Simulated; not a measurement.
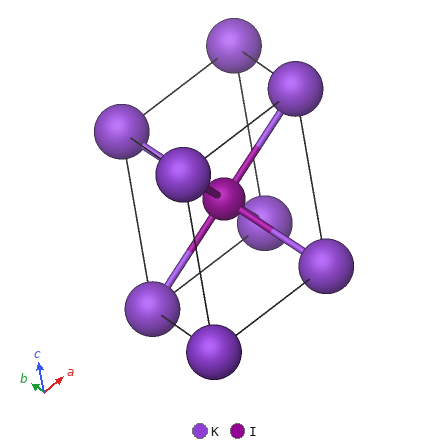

System: KI, space group Fm-3m (No. 225). The picture shows the cell.

The given structure:
```yaml
crystal:
  lattice:
    - [0.00000, 3.52455, 3.52455]
    - [3.52455, 0.00000, 3.52455]
    - [3.52455, 3.52455, 0.00000]
  atoms:
    - { symbol: K, position: [0.00000, 0.00000, 0.00000] }
    - { symbol: I, position: [0.50000, 0.50000, 0.50000] }
```

How it was computed, with an electronic-structure code: biaxial strain in the xy plane and strain along z of a crystal, fractional coordinates fixed, by plane-wave density functional theory with PAW datasets, free energies less that of the undisturbed cell, pressure positive in compression. Level: r2SCAN, no spin polarisation.

wave cutoff 500 eV; k mesh 6×6×6; occupations Gaussian; smearing width 0.05 eV; k shift (0, 0, 0) (mesh steps); start as given.

Describe the result: the map of the energy change and pressure over strain zz and strain xx = yy. The grid: strain zz −0.08, −0.04, 0, 0.04, 0.08 ; strain xx = yy −0.08, −0.04, 0, 0.04, 0.08.

At the origin the energy is lower than all eight neighbouring grid points, so a minimum lies at or close to the given structure. The energy change is least, 0 meV/atom, at strain zz of 0 and strain xx = yy of 0, and largest, 162 meV/atom, at strain zz of −0.08 and strain xx = yy of −0.08. Near the origin the softest direction lies along strain zz, turned by about 9° so that strain xx = yy takes the opposite sign; the curvature across the valley is 2.3 times that along it. The pressure is least, −1.56 GPa, at strain zz of 0.08 and strain xx = yy of 0.08, and largest, 6.45 GPa, at strain zz of −0.08 and strain xx = yy of −0.08.

Energy change (meV/atom); rows strain xx = yy, columns strain zz:
```csv
,-0.08,-0.04,0,0.04,0.08
-0.08,162,119,102,100,107
-0.04,78,39,24,25,34
0,48,11,0,3,15
0.04,50,17,8,15,29
0.08,71,41,36,45,63
```

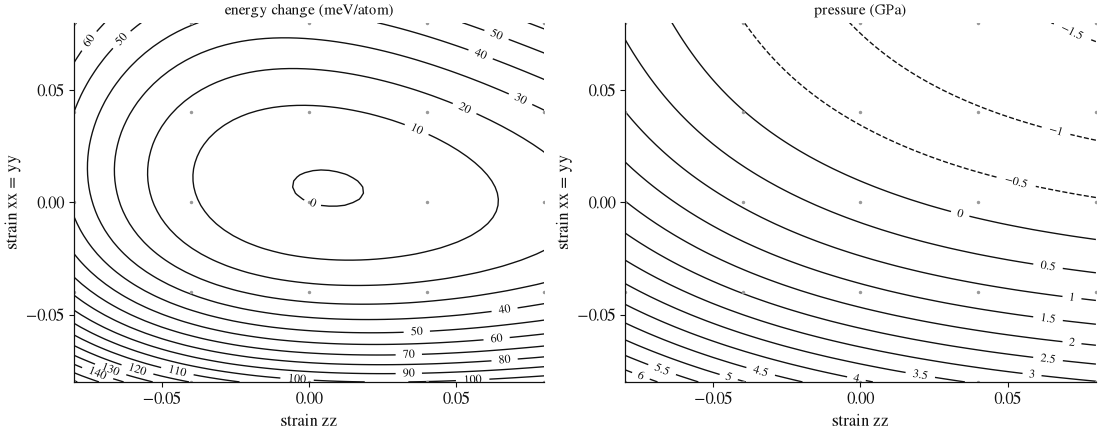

Keep in mind: reference crystal is not relaxed.

Time and hardware: 24 of the runs behind this (r2SCAN single point; inputs of 2 atoms) needed 3.4 to 8.5 s of wall time each (median 6.2 s), on one thread of Arm Neoverse V1 or Arm Neoverse V2. Launch command: `dft run input.yaml --threads 1 --pin off --max-ram 2560MiB --backend cpu --events-out ev --progress --plain --runs-dir out`. The hosts were shared, so the times are rough. The program was a development build.
